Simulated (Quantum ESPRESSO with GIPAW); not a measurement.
**Solid-state NMR of Ba3V2O8 (Gurimite) by GIPAW**

Aim: the magnetic shielding of every site in Ba3V2O8 (Gurimite).

Method: DFT, PBEsol, plane-wave PAW (pslibrary 1.0.0 recipes), scalar-relativistic, GIPAW; a patched development version of the program, in Quantum ESPRESSO with GIPAW 8.0dev (patched build).

**1. Set-up**

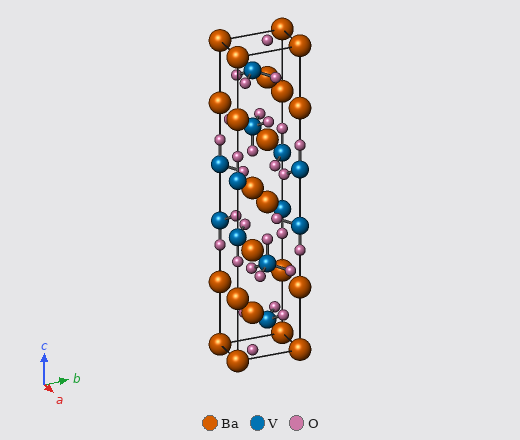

The starting structure, seen slightly off an axis (barium orange, vanadium blue, oxygen pink). This picture shows the conventional cell, with its axes. Some periodic images of atoms are drawn too.

The cell is an entry of the Crystallography Open Database.

This structure had its atoms relaxed beforehand (DFT, PBEsol, plane-wave PAW (pslibrary 1.0.0 recipes), Quantum ESPRESSO with GIPAW), starting from the database entry, since shieldings follow bond lengths closely.

**2. Ground state**

The shielding is a linear response of the occupied states, which this run provides. It is converged far beyond what an energy needs, since the response uses the wavefunctions themselves. No empty states are asked for: the response is solved without them. The mesh has a spacing of 0.33 Å⁻¹ at most. The PAW files were made with ld1.x from the pslibrary 1.0.0 recipes, with GIPAW reconstruction switched on.

File scf.in:

```
&control
  calculation = 'scf'
  prefix = 'x'
  outdir = './tmp/'
  pseudo_dir = './'
/
&system
  ibrav = 0
  nat = 13
  ntyp = 3
  ecutwfc = 55
  ecutrho = 650
  nbnd = 52
/
&electrons
  conv_thr = 1.0d-10
  mixing_beta = 0.7
  electron_maxstep = 100
/
ATOMIC_SPECIES
  Ba 137.327 Ba.pbesol-spn-kjpaw_psl.1.0.0-gipaw.UPF
  V 50.941 V.pbesol-spnl-kjpaw_psl.1.0.0-gipaw.UPF
  O 15.999 O.pbesol-n-kjpaw_psl.1.0.0-gipaw.UPF
CELL_PARAMETERS angstrom
  2.88117644 1.66344799 7.09579679
  -2.88117644 1.66344799 7.09579679
  0.00000000 -3.32689599 7.09579679
ATOMIC_POSITIONS crystal
  Ba 0.20521552 0.20521552 0.20521552
  Ba 0.79478448 0.79478448 0.79478448
  Ba 0.00000000 -0.00000000 -0.00000000
  V 0.40739009 0.40739009 0.40739009
  V 0.59260991 0.59260991 0.59260991
  O 0.27231861 0.27231861 0.75951106
  O 0.27231861 0.75951106 0.27231861
  O 0.75951106 0.27231861 0.27231861
  O 0.72768139 0.24048894 0.72768139
  O 0.72768139 0.72768139 0.24048894
  O 0.24048894 0.72768139 0.72768139
  O 0.32730884 0.32730884 0.32730884
  O 0.67269116 0.67269116 0.67269116
K_POINTS automatic
  4 4 4 0 0 0
```

On the command line:

```
$ mpirun -np 4 pw.x -nk 4 -in scf.in > scf.out
```

The program printed:

```text
[...]
as large as its charge; the limit is 4.5
     Functions over the limit replaced by smooth ones with the moment of the charge, as mend_augmentation asks: 4
     This moves results (see INPUT_PW). Waves and levels in the save fit builds from 8.0dev_s219 on
     using ibrav=0 with symmetry is DISCOURAGED, use correct ibrav instead

     bravais-lattice index     =            0
     lattice parameter (alat)  =      14.8098  a.u.
     unit-cell volume          =    1376.9815 (a.u.)^3
     number of atoms/cell      =           13
     number of atomic types    =            3
     number of electrons       =       104.00
     number of Kohn-Sham states=           52
     kinetic-energy cutoff     =      55.0000  Ry
     charge density cutoff     =     650.0000  Ry
     scf convergence threshold =      1.0E-10
     mixing beta               =       0.7000
     number of iterations used =            8  plain     mixing
     Exchange-correlation= SLA-PW-PSX-PSC
                           (   1   4  10   8   0   0   0)
[...]
Ba               10.00   137.32700     Ba( 1.00)
     V                13.00    50.94100     V ( 1.00)
     O                 6.00    15.99900     O ( 1.00)

     12 Sym. Ops., with inversion, found
[...]
number of k points=    13
[...]
Dense  grid:   385303 G-vectors     FFT dimensions: ( 125, 125, 125)

     Smooth grid:    75843 G-vectors     FFT dimensions: (  72,  72,  72)

     Initial potential from superposition of free atoms

     starting charge     103.9513, renormalised to     104.0000
     Starting wfcs are   67 randomized atomic wfcs

     Self-consistent Calculation

     iteration #  1     ecut=    55.00 Ry     beta= 0.70
     Davidson diagonalization with overlap
     ethr =  1.00E-02,  avg # of iterations =  1.0

     negative rho (up, down):  1.336E-05 0.000E+00

     total energy              =   -2039.58649094 Ry
     estimated scf accuracy    <       6.42881481 Ry

     iteration #  2     ecut=    55.00 Ry     beta= 0.70
     Davidson diagonalization with overlap
     ethr =  6.18E-03,  avg # of iterations = 12.6

     total energy              =   -2034.35369031 Ry
     estimated scf accuracy    <      83.74746000 Ry

     iteration #  3     ecut=    55.00 Ry     beta= 0.70
     Davidson diagonalization with overlap
     ethr =  6.18E-03,  avg # of iterations = 13.2

     total energy              =   -2043.50480252 Ry
     estimated scf accuracy    <       2.51084995 Ry

[...]
negative rho (up, down):  3.781E-05 0.000E+00

[...]
negative rho (up, down):  3.378E-05 0.000E+00

[...]
total energy              =   -2044.09661979 Ry
[...]
iteration # 39     ecut=    55.00 Ry     beta= 0.70
     Davidson diagonalization with overlap
     ethr =  2.36E-13,  avg # of iterations =  2.0

     negative rho (up, down):  4.035E-05 0.000E+00

     total energy              =   -2044.09661979 Ry
     estimated scf accuracy    <          1.5E-10 Ry

     iteration # 40     ecut=    55.00 Ry     beta= 0.70
     Davidson diagonalization with overlap
     ethr =  1.47E-13,  avg # of iterations =  5.3

     negative rho (up, down):  4.035E-05 0.000E+00

     End of self-consistent calculation
     [one-electron energies left out]

!    total energy              =   -2044.09661979 Ry
     total all-electron energy =    -53789.701581 Ry
     estimated scf accuracy    <          3.3E-11 Ry

     The total energy is the sum of the following terms:
     one-electron contribution =    -299.23043128 Ry
     hartree contribution      =     207.81412869 Ry
     xc contribution           =    -159.68639604 Ry
     ewald contribution        =    -477.71967475 Ry
     one-center paw contrib.   =   -1315.27424642 Ry

     convergence has been achieved in  40 iterations
[...]
JOB DONE.
```

The job ended after 8.9 min (4 MPI ranks of Arm Neoverse V1, shared host; peak memory 2.5 GiB; 36 min of CPU time).

It converged in 40 cycles to an estimated accuracy of 3e-11 Ry, on 13 irreducible k-points.

**3. Shieldings**

The job finds the current that a weak uniform field induces (applied as a long wave, q_gipaw) and the field that this current makes at each nucleus. On atoms with p or d valence electrons much of the paramagnetic part arises close to the nucleus, where the PAW partial waves rebuild the true states. pawproj makes the reconstruction use the PAW data sets' own projectors.

File nmr.in:

```
&inputgipaw
  job = 'nmr'
  prefix = 'x'
  tmp_dir = './tmp/'
  restart_mode = 'from_scratch'
  verbosity = 'low'
  q_gipaw = 0.01
  spline_ps = .true.
  conv_threshold = 1.0d-11
  use_nmr_macroscopic_shape = .false.
  pawproj(1) = .true.
  pawproj(2) = .true.
  pawproj(3) = .true.
/
```

On the command line:

```
$ mpirun -np 4 gipaw.x -in nmr.in > nmr.out
```

The program printed:

```text
[banner, memory and clock lines left out]
[a note of our patched build left out]

     Parallelizing q-star over 1 images

     IMPORTANT: XC functional enforced from input :
     Exchange-correlation= PBESOL
                           (   1   4  10   8   0   0   0)
     Any further DFT definition will be discarded
     Please, verify this is what you really want

     In Ba.pbesol-spn-kjpaw_psl.1.0.0-gipaw.UPF the largest augmentation function (projectors 4 and 5, L = 2) is 20.3 times
     as large as its charge; the limit is 4.5
     Functions over the limit replaced by smooth ones with the moment of the charge, as in the saved run: 4

     negative rho (up, down):  4.035E-05 0.000E+00
[...]
projs nearly linearly dependent: l=0  n1,n2= 1, 2  s=  0.99040722
[...]
WARNING: some symmetry operations do not permute x, y and z, so the susceptibility and the shape term are
     wrong: all shieldings move alike (in wurtzite BN nosym gave 13 and 6 ppm more at 3 and 6 points an axis).
     Run pw.x with nosym, and raise the mesh until the susceptibility stays

     alpha_pv=    125.8702 eV

     spline_ps is .false., expect some extrapolation errors

     q-space interpolation up to    66.00 Rydberg

     GIPAW job: nmr
     NMR macroscopic correction: no
[...]
Computing the magnetic susceptibility     isolve=0    ethr=  0.1000E-10
     Starting from scratch
     k-point #    1 of    13      pool #  1    cpu time:       3.8
[...]
End of magnetic susceptibility calculation

     f-sum rule (1st term):
          -107.5508          0.0000          0.0000
             0.0000       -107.5508         -0.0000
             0.0000         -0.0000       -107.4976

     f-sum rule (2nd term):
            -1.5518         -0.0000          0.0000
            -0.0000         -1.5518         -0.0000
            -0.0000         -0.0000         -1.6016

     f-sum rule (should be  -109.0959):
          -109.1026          0.0000          0.0000
             0.0000       -109.1026         -0.0000
             0.0000         -0.0000       -109.0992

[... susceptibilities left out ...]
     Contributions to the NMR chemical shifts: -------------------------------

     Macroscopic shape contribution in ppm:                    0.00
             0.0000          0.0000          0.0000
             0.0000          0.0000          0.0000
             0.0000          0.0000          0.0000

     Core contribution in ppm:

     Atom  1  Ba  pos: ( -0.000000 -0.000000  0.557420)  core sigma:        6128.20
     Atom  2  Ba  pos: (  0.000000 -0.000000  2.158847)  core sigma:        6128.20
     Atom  3  Ba  pos: (  0.000000  0.000000  0.000000)  core sigma:        6128.20
     Atom  4  V   pos: ( -0.000000 -0.000000  1.106581)  core sigma:        1480.74
     Atom  5  V   pos: ( -0.000000 -0.000000  1.609687)  core sigma:        1480.74
     Atom  6  O   pos: (  0.000000 -0.206819  1.180805)  core sigma:         270.50
     Atom  7  O   pos: ( -0.179110  0.103409  1.180805)  core sigma:         270.50
     Atom  8  O   pos: (  0.179110  0.103409  1.180805)  core sigma:         270.50
     Atom  9  O   pos: (  0.179110 -0.103409  1.535462)  core sigma:         270.50
     Atom 10  O   pos: ( -0.000000  0.206819  1.535462)  core sigma:         270.50
     Atom 11  O   pos: ( -0.179110 -0.103409  1.535462)  core sigma:         270.50
     Atom 12  O   pos: (  0.000000 -0.000000  0.889058)  core sigma:         270.50
     Atom 13  O   pos: ( -0.000000 -0.000000  1.827209)  core sigma:         270.50

     Bare contribution in ppm:

     Atom  1  Ba  pos: ( -0.000000 -0.000000  0.557420)  bare sigma:         105.45
[...]
Atom  2  Ba  pos: (  0.000000 -0.000000  2.158847)  bare sigma:         105.45
[...]
Atom  3  Ba  pos: (  0.000000  0.000000  0.000000)  bare sigma:         110.26
[...]
Atom  4  V   pos: ( -0.000000 -0.000000  1.106581)  bare sigma:        -356.85
[...]
Atom  5  V   pos: ( -0.000000 -0.000000  1.609687)  bare sigma:        -356.85
[...]
Atom  6  O   pos: (  0.000000 -0.206819  1.180805)  bare sigma:        -111.62
[...]
Atom  7  O   pos: ( -0.179110  0.103409  1.180805)  bare sigma:        -111.62
[...]
Atom  8  O   pos: (  0.179110  0.103409  1.180805)  bare sigma:        -111.62
[...]
Atom  9  O   pos: (  0.179110 -0.103409  1.535462)  bare sigma:        -111.62
[...]
Atom 10  O   pos: ( -0.000000  0.206819  1.535462)  bare sigma:        -111.62
[...]
Atom 11  O   pos: ( -0.179110 -0.103409  1.535462)  bare sigma:        -111.62
[...]
Atom 12  O   pos: (  0.000000 -0.000000  0.889058)  bare sigma:        -124.28
[...]
Atom 13  O   pos: ( -0.000000 -0.000000  1.827209)  bare sigma:        -124.28
[...]
Diamagnetic contribution in ppm:

     Atom  1  Ba  pos: ( -0.000000 -0.000000  0.557420)  dia sigma:         -38.36
[...]
Atom  2  Ba  pos: (  0.000000 -0.000000  2.158847)  dia sigma:         -38.36
[...]
Atom  7  O   pos: ( -0.179110  0.103409  1.180805)  para sigma:        -271.27
[...]
Atom  8  O   pos: (  0.179110  0.103409  1.180805)  para sigma:        -271.27
[...]
Atom  9  O   pos: (  0.179110 -0.103409  1.535462)  para sigma:        -271.27
[...]
Atom 10  O   pos: ( -0.000000  0.206819  1.535462)  para sigma:        -271.27
[...]
Atom 11  O   pos: ( -0.179110 -0.103409  1.535462)  para sigma:        -271.27
[...]
Atom 12  O   pos: (  0.000000 -0.000000  0.889058)  para sigma:        -294.06
[...]
Atom 13  O   pos: ( -0.000000 -0.000000  1.827209)  para sigma:        -294.06
[...]
Paramagnetic US occ-occ contribution in ppm:

     Atom  1  Ba  pos: ( -0.000000 -0.000000  0.557420)  para_oo sigma:          -9.16
[...]
Atom  2  Ba  pos: (  0.000000 -0.000000  2.158847)  para_oo sigma:          -9.16
[...]
Atom  3  Ba  pos: (  0.000000  0.000000  0.000000)  para_oo sigma:          -9.49
[...]
Atom  4  V   pos: ( -0.000000 -0.000000  1.106581)  para_oo sigma:         -13.07
[...]
Atom  5  V   pos: ( -0.000000 -0.000000  1.609687)  para_oo sigma:         -13.07
[...]
Atom  6  O   pos: (  0.000000 -0.206819  1.180805)  para_oo sigma:           4.36
[...]
Atom  7  O   pos: ( -0.179110  0.103409  1.180805)  para_oo sigma:           4.36
[...]
Atom  8  O   pos: (  0.179110  0.103409  1.180805)  para_oo sigma:           4.36
[...]
Atom  9  O   pos: (  0.179110 -0.103409  1.535462)  para_oo sigma:           4.36
[...]
Atom 10  O   pos: ( -0.000000  0.206819  1.535462)  para_oo sigma:           4.36
[...]
Atom 11  O   pos: ( -0.179110 -0.103409  1.535462)  para_oo sigma:           4.36
[...]
Atom 12  O   pos: (  0.000000 -0.000000  0.889058)  para_oo sigma:           4.48
[...]
Atom 13  O   pos: ( -0.000000 -0.000000  1.827209)  para_oo sigma:           4.48
[...]
Paramagnetic US L_R Q_R contribution in ppm:

     Atom  1  Ba  pos: ( -0.000000 -0.000000  0.557420)  para_lq sigma:        2453.32
[...]
Atom  2  Ba  pos: (  0.000000 -0.000000  2.158847)  para_lq sigma:        2453.32
[...]
Atom  3  Ba  pos: (  0.000000  0.000000  0.000000)  para_lq sigma:        2441.13
[...]
Atom  4  V   pos: ( -0.000000 -0.000000  1.106581)  para_lq sigma:       -1143.47
[...]
Atom  5  V   pos: ( -0.000000 -0.000000  1.609687)  para_lq sigma:       -1143.47
[...]
Atom  6  O   pos: (  0.000000 -0.206819  1.180805)  para_lq sigma:        -270.08
[...]
Atom  7  O   pos: ( -0.179110  0.103409  1.180805)  para_lq sigma:        -270.08
[...]
Atom  8  O   pos: (  0.179110  0.103409  1.180805)  para_lq sigma:        -270.08
[...]
Atom  9  O   pos: (  0.179110 -0.103409  1.535462)  para_lq sigma:        -270.08
[...]
Atom 10  O   pos: ( -0.000000  0.206819  1.535462)  para_lq sigma:        -270.08
[...]
Atom 11  O   pos: ( -0.179110 -0.103409  1.535462)  para_lq sigma:        -270.08
[...]
Atom 12  O   pos: (  0.000000 -0.000000  0.889058)  para_lq sigma:        -278.39
[...]
Atom 13  O   pos: ( -0.000000 -0.000000  1.827209)  para_lq sigma:        -278.39
[...]
Total NMR chemical shifts in ppm: ---------------------------------------
     (adopting the Simpson convention for anisotropy and asymmetry)-----------

     Atom  1  Ba  pos: ( -0.000000 -0.000000  0.557420)  Total sigma:        5207.16
          5040.3988         -0.0000         -0.0000
             0.0000       5040.3988         -0.0000
             0.0000         -0.0000       5540.6690

     Ba      1    anisotropy:    500.27    eta:    0.0000
[...]
Atom  2  Ba  pos: (  0.000000 -0.000000  2.158847)  Total sigma:        5207.16
[... its tensor is left out ...]
     Atom  3  Ba  pos: (  0.000000  0.000000  0.000000)  Total sigma:        5433.86
          5499.5004         -0.0000         -0.0000
            -0.0000       5499.5004         -0.0000
             0.0000         -0.0000       5302.5828

     Ba      3    anisotropy:   -196.92    eta:    0.0000
[...]
Atom  4  V   pos: ( -0.000000 -0.000000  1.106581)  Total sigma:       -1394.38
         -1387.1933          0.0000         -0.0000
             0.0000      -1387.1933         -0.0000
             0.0000         -0.0000      -1408.7445

     V       4    anisotropy:    -21.55    eta:    0.0000
[...]
Atom  5  V   pos: ( -0.000000 -0.000000  1.609687)  Total sigma:       -1394.38
[... its tensor is left out ...]
     Atom  6  O   pos: (  0.000000 -0.206819  1.180805)  Total sigma:        -360.97
          -483.3692         -0.0000         -0.0000
             0.0000       -106.6868       -166.4604
             0.0000       -175.3184       -492.8446

     O       6    anisotropy:    478.57    eta:    0.2327
[...]
Atom  7  O   pos: ( -0.179110  0.103409  1.180805)  Total sigma:        -360.97
[... its tensor is left out ...]
     Atom  8  O   pos: (  0.179110  0.103409  1.180805)  Total sigma:        -360.97
[... its tensor is left out ...]
     Atom  9  O   pos: (  0.179110 -0.103409  1.535462)  Total sigma:        -360.97
[... its tensor is left out ...]
     Atom 10  O   pos: ( -0.000000  0.206819  1.535462)  Total sigma:        -360.97
[... its tensor is left out ...]
     Atom 11  O   pos: ( -0.179110 -0.103409  1.535462)  Total sigma:        -360.97
[... its tensor is left out ...]
     Atom 12  O   pos: (  0.000000 -0.000000  0.889058)  Total sigma:        -404.69
          -606.0617          0.0000          0.0000
            -0.0000       -606.0617         -0.0000
            -0.0000         -0.0000         -1.9564

     O      12    anisotropy:    604.11    eta:    0.0000
[...]
Atom 13  O   pos: ( -0.000000 -0.000000  1.827209)  Total sigma:        -404.69
[... its tensor is left out ...]
```

The job ended after 58 min (4 MPI ranks; peak memory 1.7 GiB; 3.8 h of CPU time).

The f-sum rule is met to 0.0067 of 109.1 (0.006 %). Converged shieldings require that this miss be small, but a small miss does not prove them. gipaw.x warns that with these symmetry operations the susceptibility and the shape term are unreliable; the other terms are not touched. This build smooths some augmentation functions of the files as it reads them, which, it says, moves results; by how much was not measured here.

From the symmetric part of each tensor, with principal values σ11 ≤ σ22 ≤ σ33: σ_iso is their mean, the span is σ33 − σ11 and the skew 3(σ_iso − σ22)/span. (gipaw.x prints an anisotropy in another convention.)

| site | atom no. | atoms in cell | σ_iso (ppm) | span (ppm) | skew |
| --- | --- | --- | --- | --- | --- |
| Ba(1) | 1 | 2 | 5207 | 500 | 1.00 |
| Ba(2) | 3 | 1 | 5434 | 197 | -1.00 |
| V | 4 | 2 | -1394 | 22 | -1.00 |
| O(1) | 6 | 6 | -361.0 | 515.7 | 0.71 |
| O(2) | 12 | 2 | -404.7 | 604.1 | 1.00 |

The macroscopic shape term is switched off. For a spherical sample the valence susceptibility of this run would add about 7 ppm to every site, a rough estimate, since the susceptibility converges slowly and lacks part of the PAW terms, above all in hexagonal and trigonal cells. Differences within the crystal don't depend on it, but shieldings of different compounds can't be compared to better than a few ppm without it.

An axis of order three or more runs through Ba(1), Ba(2), V and O(2), so two principal values coincide and the skew is ±1. In this run the largest span is that of O(2) (site symmetry 3m), with principal values -606.1, -606.1 and -2.0 ppm. On O(1) the most shielded direction lies along its short bond to V: a field along the bond can't mix the bonding orbital with those across it, so the paramagnetic term is smallest there. On O(2) the most shielded direction lies along its short bond to V: a field along the bond can't mix the bonding orbital with those across it, so the paramagnetic term is smallest there.

17O, 51V and 137Ba also have a quadrupolar coupling here. It is not given: on PAW files the efg job of this gipaw.x leaves out the augmentation charge of neighbouring atoms and can miss by tens of per cent.

**4. From shieldings to shifts**

Covalently bonded atoms count as neighbours within 1.18 times the sum of their radii. Otherwise a cation's neighbours lie within 1.2 times its shortest bond (1.3 for large cations, each anion's radius taken off where they differ), and an anion's are the cations that count it.

| site | atom no. | atoms in cell | surroundings | bonds (Å) | σ_iso (ppm) |
| --- | --- | --- | --- | --- | --- |
| Ba(1) | 1 | 2 | BaO10 | 2.60 to 2.94 | 5207 |
| Ba(2) | 3 | 1 | BaO12 | 2.75 to 3.33 | 5434 |
| V | 4 | 2 | VO4 | 1.70 to 1.72 | -1394 |
| O(1) | 6 | 6 | non-bridging on V; 5 neighbours | 1.72 to 2.94 | -361.0 |
| O(2) | 12 | 2 | non-bridging on V; 5 neighbours | 1.70 to 3.33 | -404.7 |

By surroundings the Ba shieldings are 10-coordinate: 5207; 12-coordinate: 5434 ppm. The 2 O sites spread over 43.7 ppm in shielding, from O(2) (least shielded) to O(1).

**5. Outcome**

* 17O shielding without shape term: -404.7, -361.0 ppm
* 51V shielding without shape term: -1394 ppm
* 137Ba shielding without shape term: 5207, 5434 ppm

17O has 2 sites, in the ratio 1:3: O(2) (non-bridging on V; 5 neighbours) at a shielding of -404.7 and O(1) (non-bridging on V; 5 neighbours) at a shielding of -361.0 ppm, shape term left out. A shift needs a reference, δ = σ_ref − σ, fixed on measured compounds; for 17O of this kind at this level too few were at hand, or they scattered too widely about a line, so none is given. No sound run at another cutoff or mesh is at hand, so convergence rests on the f-sum rule and on experience with these files. Spin-orbit coupling is missing, which matters for Ba. The scalar-relativistic files are used with non-relativistic response operators, which weighs most on the heavy atoms' own shieldings. This build of gipaw.x prints that it is not audited and that its numbers are no references by themselves. It also reports spline_ps as false although the input sets it; why was not traced.

[Banner, clock, file and message-heading lines were taken out of the pw.x and gipaw.x logs.]

[Logs are printed without paths, hosts, clocks, repeated set-up lines and the standing remarks that a program may print on its own settings, such as how far it seeks lower states.]

[Hosts, paths, dates, database ids (printed as entryN), source tags and the programs' standing remarks are cut or masked in the printed files.]

[Where no reference line passes its bar on scatter, no shift is given, so a measured shift of this compound may stand uncompared.]
